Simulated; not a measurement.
## Phonon calculation, with input and output: BaS

System: BaS (Fm-3m, 2 atoms in the cell).
Method: DFT, PBEsol, PAW with the program's default frozen-core files, scalar-relativistic; harmonic phonons by finite displacements, no spin polarisation.

The structure derives from an entry of the Crystallography Open Database. It belongs to a series of runs on one base structure; here: zone-centre phonons by PAW under -2 GPa. Figures and captions count atoms from 1; the log counts them from 0 in places.

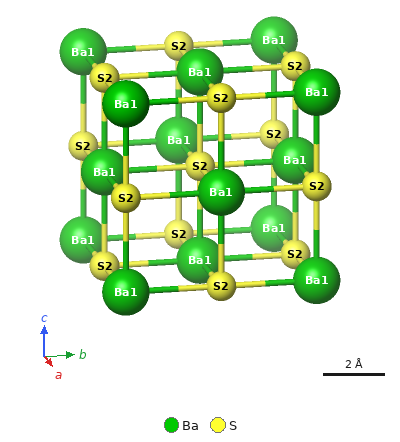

Figure 1. The structure as given in the input (ball-and-stick view of the cell 4 times as large as that of the calculation, set on its symmetry axes, seen slightly off an axis; atoms are numbered from 1 in the order of the input).

**Key numbers**

- outcome: converged
- space group (tolerance 0.01 Å): Fm-3m (225)
- electrons treated: 16
- free energy: −6751.7769 eV
- Fermi energy: 5.467 eV
- gap on the k-point mesh: 2.12 eV
- largest force (length of the vector): under 0.001 eV/Å
- hardware: 1 thread of Intel Xeon (Granite Rapids), 64 GiB of memory available, shared host
- wall time: 3 s
- peak memory: 0.4 GiB

**The input**
```yaml
crystal:
  lattice:
    - [3.21782129018, 3.21782129018, 0.0]
    - [-3.21782129018, 3.21782129018, 0.0]
    - [0.0, 3.21782129018, 3.21782129018]
  atoms:
    - { symbol: Ba, position: [0.0, 0.0, 0.0] }
    - { symbol: S, position: [0.5, 0.5, 0.0] }
kpoints:
  mp_grid: { grid: [6, 6, 6] }
scf:
  occupations: { method: fixed }
hamiltonian:
  xc: pbesol
  pseudopotentials: { kind: paw }
phonons:
  supercell: [1, 1, 1]
```

Run as:
```bash
dft run input.yaml --threads 1 --pin off --max-ram 3072MiB --backend cpu --events-out ev --progress --plain --runs-dir out
```

**Output**
```
Engine: dft, x86_64-unknown-linux-gnu
Pseudopotentials: kind: paw
Pseudopotential: Ba, paw, valence charge 10, recommended cutoff 420 eV (normal), Ba.paw
Pseudopotential: S, paw, valence charge 6, recommended cutoff 420 eV (normal), S.paw
Functional definition: PBEsol
  exchange = pbesol_x
  correlation = pbesol_c
Crystal: 2 atoms, lattice volume = 66.637 Å³
Basis set: ecut = 420 eV, 1291 PW (Γ), exchange–correlation on 64×64×64 points (8 copies of the dense FFT grid, shifted against one another)
Bands: 12, of which v1, the nominal top of the filled ones, is band 8 counted from 1 (7 counted from 0)
Symmetry: 48 space group operations
k-points: 16 of 216
Non-local potential: Ba, projectors of the file, l = 0: 3, l = 1: 2, l = 2: 2, l = 3: 2
Non-local potential: S, projectors of the file, l = 0: 2, l = 1: 2, l = 2: 2
PAW form: soft (Blöchl's): semilocal exchange-correlation on the pseudo side does not see the compensation charge
PAW frozen core: Ba, regenerated for the run's functional, and the local potential with it (the file was generated under x = pbe(κ = 0.804, μ = 0.2195149727645171), c = pbe(β = 0.06672455060314922))
PAW frozen core: S, regenerated for the run's functional, and the local potential with it (the file was generated under x = pbe(κ = 0.804, μ = 0.2195149727645171), c = pbe(β = 0.06672455060314922))
PAW one-centre angular grid: Ba, 194 points (default); XC on 64 Gauss nodes
PAW one-centre angular grid: S, 110 points (default); XC on 64 Gauss nodes
Initial density: superposition of atomic densities (neutral atoms: chi_scale 0, normalization atom), corrected by the library's trained network
Initial wavefunctions: pseudopotential atomic-orbital guess
Functional: x = pbesol(κ = 0.804, μ = 0.12345679012345678), c = pbesol(β = 0.046)
SCF iter   1: F=—  HF=-6751.785462 eV  |F-HF|=—  |Δ(HF+E_count)|=         —  Δρ=4.38e-3  dr2=2.85e-2  ethr=1.77e-3  ⟨swp⟩=5.8  Hψ=1145  notcnv=0  defer=26
preconditioner: auto → none  [insulator: Δε(μ)=1.984 eV  Ē_g=11.767 eV  n_scr=14 (ndim 8)  ℏωp=17.0 eV  f_vac=0.000  ε∞_Penn≈3.1]
SCF iter   2: F=—  HF=-6751.777801 eV  |F-HF|=—  |Δ(HF+E_count)|=   7.66e-3  Δρ=1.80e-3  dr2=3.10e-3  ethr=1.78e-4  ⟨swp⟩=2.8  Hψ=434  notcnv=0  defer=29
SCF iter   3: F=—  HF=-6751.776873 eV  |F-HF|=—  |Δ(HF+E_count)|=   9.28e-4  Δρ=5.50e-4  dr2=1.73e-4  ethr=1.94e-5  ⟨swp⟩=2.8  Hψ=300  notcnv=0  defer=29
SCF iter   4: F=—  HF=-6751.776884 eV  |F-HF|=—  |Δ(HF+E_count)|=   1.16e-5  Δρ=7.04e-5  dr2=2.95e-6  ethr=1.08e-6  ⟨swp⟩=2.2  Hψ=289  notcnv=0  defer=23
SCF iter   5: F=—  HF=-6751.776876 eV  |F-HF|=—  |Δ(HF+E_count)|=   8.71e-6  Δρ=1.43e-5  dr2=3.05e-7  ethr=1.84e-8  ⟨swp⟩=2.0  Hψ=254  notcnv=0  defer=7
SCF iter   6: F=—  HF=-6751.776876 eV  |F-HF|=—  |Δ(HF+E_count)|=   3.95e-8  Δρ=2.32e-6  dr2=8.17e-9  ethr=1.90e-9  ⟨swp⟩=2.0  Hψ=244  notcnv=0
SCF iter   7: F=-6751.776876 eV  HF=-6751.776876 eV  |F-HF|=8.19e-12  |Δ(HF+E_count)|=  8.27e-10  Δρ=2.02e-7  dr2=4.34e-11  ethr=1.00e-12  ⟨swp⟩=6.3  Hψ=1361  notcnv=0
SCF 1 converged in 7 iterations: F = -6751.776876 eV  dr2 = 4.34e-11
  greatest PAW one-centre occupation: 0.955 electrons in one spin orbital (limit 2), on the Ba atom at site 0 (counted from 0), in its partial waves of l = 0
Symmetry: 8 space group operations
k-points: 30 of 216 (time reversal used)
Initial density: handed on by an earlier stage of this run
Initial wavefunctions: those handed on with the density
iter 1 solved again at ethr=2.32e-8 eV; its pass at ethr=3.10e-3 eV (dr2=3.71e-6 eV) is discarded
SCF iter   1: F=—  HF=-6751.776883 eV  |F-HF|=—  |Δ(HF+E_count)|=         —  Δρ=7.62e-5  dr2=7.30e-6  ethr=2.32e-8  ⟨swp⟩=3.0  Hψ=2384  notcnv=0  defer=53
preconditioner: auto → none  [insulator: Δε(μ)=2.115 eV  Ē_g=11.810 eV  n_scr=14 (ndim 8)  ℏωp=17.0 eV  f_vac=0.000  ε∞_Penn≈3.1]
SCF iter   2: F=—  HF=-6751.776870 eV  |F-HF|=—  |Δ(HF+E_count)|=   1.27e-5  Δρ=2.76e-5  dr2=3.15e-7  ethr=2.32e-8  ⟨swp⟩=2.0  Hψ=561  notcnv=0  defer=29
SCF iter   3: F=—  HF=-6751.776871 eV  |F-HF|=—  |Δ(HF+E_count)|=   1.65e-7  Δρ=1.15e-5  dr2=5.38e-8  ethr=1.97e-9  ⟨swp⟩=1.9  Hψ=509  notcnv=0  defer=5
SCF iter   4: F=—  HF=-6751.776871 eV  |F-HF|=—  |Δ(HF+E_count)|=   1.14e-9  Δρ=8.03e-7  dr2=3.08e-10  ethr=3.37e-10  ⟨swp⟩=2.2  Hψ=582  notcnv=0  defer=5
SCF iter   5: F=—  HF=-6751.776871 eV  |F-HF|=—  |Δ(HF+E_count)|=  1.66e-10  Δρ=3.19e-7  dr2=3.82e-11  ethr=1.92e-12  ⟨swp⟩=2.0  Hψ=560  notcnv=0  defer=5
SCF iter   6: F=—  HF=-6751.776871 eV  |F-HF|=—  |Δ(HF+E_count)|=  4.37e-11  Δρ=1.54e-7  dr2=2.77e-11  ethr=1.00e-12  ⟨swp⟩=6.0  Hψ=1588  notcnv=0
SCF iter   7: F=-6751.776871 eV  HF=-6751.776871 eV  |F-HF|=9.09e-13  |Δ(HF+E_count)|=  5.46e-12  Δρ=1.71e-8  dr2=1.93e-13  ethr=1.00e-12  ⟨swp⟩=5.0  Hψ=1614  notcnv=0
SCF 2 converged in 7 iterations: F = -6751.776871 eV  dr2 = 1.93e-13
iter 1 solved again at ethr=2.15e-8 eV; its pass at ethr=3.10e-3 eV (dr2=3.45e-6 eV) is discarded
SCF iter   1: F=—  HF=-6751.776881 eV  |F-HF|=—  |Δ(HF+E_count)|=         —  Δρ=6.06e-5  dr2=3.05e-6  ethr=2.15e-8  ⟨swp⟩=2.9  Hψ=2182  notcnv=0  defer=39
SCF iter   2: F=—  HF=-6751.776870 eV  |F-HF|=—  |Δ(HF+E_count)|=   1.02e-5  Δρ=3.27e-5  dr2=5.74e-7  ethr=1.90e-8  ⟨swp⟩=2.1  Hψ=448  notcnv=0  defer=27
SCF iter   3: F=—  HF=-6751.776871 eV  |F-HF|=—  |Δ(HF+E_count)|=   3.55e-7  Δρ=6.16e-6  dr2=4.57e-8  ethr=3.58e-9  ⟨swp⟩=2.0  Hψ=465  notcnv=0  defer=10
SCF iter   4: F=—  HF=-6751.776871 eV  |F-HF|=—  |Δ(HF+E_count)|=   5.67e-9  Δρ=1.30e-6  dr2=4.53e-10  ethr=2.85e-10  ⟨swp⟩=2.1  Hψ=490  notcnv=0  defer=10
SCF iter   5: F=—  HF=-6751.776871 eV  |F-HF|=—  |Δ(HF+E_count)|=  4.39e-10  Δρ=3.25e-7  dr2=1.40e-10  ethr=2.83e-12  ⟨swp⟩=2.0  Hψ=562  notcnv=0  defer=10
SCF iter   6: F=-6751.776871 eV  HF=-6751.776871 eV  |F-HF|=6.37e-12  |Δ(HF+E_count)|=  3.82e-11  Δρ=5.81e-8  dr2=2.97e-12  ethr=1.00e-12  ⟨swp⟩=4.7  Hψ=1719  notcnv=0
SCF 3 converged in 6 iterations: F = -6751.776871 eV  dr2 = 2.97e-12
SCF converged after 7 iterations
Free energy (F): -6751.776876 eV
Harris-Foulkes:  -6751.776876 eV  (|F-HF|=8.19e-12)
Internal energy: -6751.776876 eV  (E = F + TS)
E sigma→0 (E₀):  -6751.776876 eV
Fermi energy:    5.466757 eV
--- Per-component energies (eV) ---
  E_band       = -56.312611
  E_kinetic    = 275.134388
  E_local      = -410.913107  (includes V_loc(G=0)·N_el)
  E_nonlocal   = 86.577384
  E_hartree    = 129.260990
  E_xc         = -263.608026
  E_vxc        = -223.755248  (∫ρ·V_xc dr)
  E_paw        = -5724.564623  (= ΣΔE_a)
  E_vpaw       = -41.878081  (= ΣTr[D̂ρ^β])
  E_aug_tail   = -0.000000  (compensation charges beyond the density's cutoff)
  E_ewald      = -843.877263
  E_core_change = 0.213382  (= ΣΔE_core)
  E_smearing   = -0.000000  (= −TS)
  E_closure    = -0.000000  (closes the sum)
  Σ components = -6751.776876   (vs F -6751.776876, Δ=0.00e0)
--- Forces (eV/Å), atoms counted from 1 ---
  atom   1  Ba    -0.00000000    -0.00000000     0.00000000
  atom   2  S      0.00000000    -0.00000000     0.00000000
  max |Σ_I F_I| component: 3.32e-30 eV/Å
--- Band table (eV; the first three rows and the last of 16) ---
  k-point 0: bands = ["-20.5191", "-5.5651", "-5.5651", "-5.5651", "-4.7846", "5.4668", "5.4668", "5.4668", "8.8543", "9.3423", "9.3423", "9.3423"]
  k-point 1: bands = ["-20.5057", "-5.9811", "-5.6111", "-5.6111", "-4.3181", "4.5084", "5.3641", "5.3641", "8.7058", "9.5475", "10.2052", "10.2052"]
  k-point 2: bands = ["-20.4792", "-6.1513", "-5.7023", "-5.7023", "-4.3380", "4.3984", "5.3150", "5.3150", "7.8898", "10.5218", "11.0369", "12.0663"]
  k-point 15: bands = ["-20.4689", "-6.3103", "-5.8211", "-5.7286", "-4.0344", "4.2457", "4.8216", "4.8791", "9.8045", "9.9182", "11.9696", "12.3297"]
--- Phonons: 2 displaced members + reference (amplitude 0.0025 Å, Σ member SCF iterations 13) ---
  symmetry images taken by strict's conditions (phonons.symmetry_images: auto; settled by no image being taken that strict refuses)
  ASR residual: 8.786e-5 → 0.000e0 eV/Å²; symmetrization residual: 6.616e-5 eV/Å²
  largest component of a force at the reference: 3.2e-30 eV/Å
  ASR residual per site (eV/Å²): 6.83e-6 8.79e-5
  Γ frequencies (cm⁻¹): 0.00 0.00 0.00 127.87 127.87 127.87
  density of states and harmonic sums: on the 17×17×19 q-mesh, interpolated from the force constants of a 1×1×1 supercell (no non-analytic term)
  largest difference from the sums on the solved wave vectors: F 7.10e-1 eV, S 9.69e-4 and C_V 2.58e-4 eV/K
  zero-point energy: 0.031057 eV/cell   skipped modes (ω ≤ 0): 3   left out of the sums: 9.11e-5 of the cell's modes: C_V's classical limit lies that fraction below 3 k_B per atom; for a crystal, a wire or a layer, F and S can be off by more, and a phonons.interpolated_qmesh denser along its periods is the remedy for the sampling
```
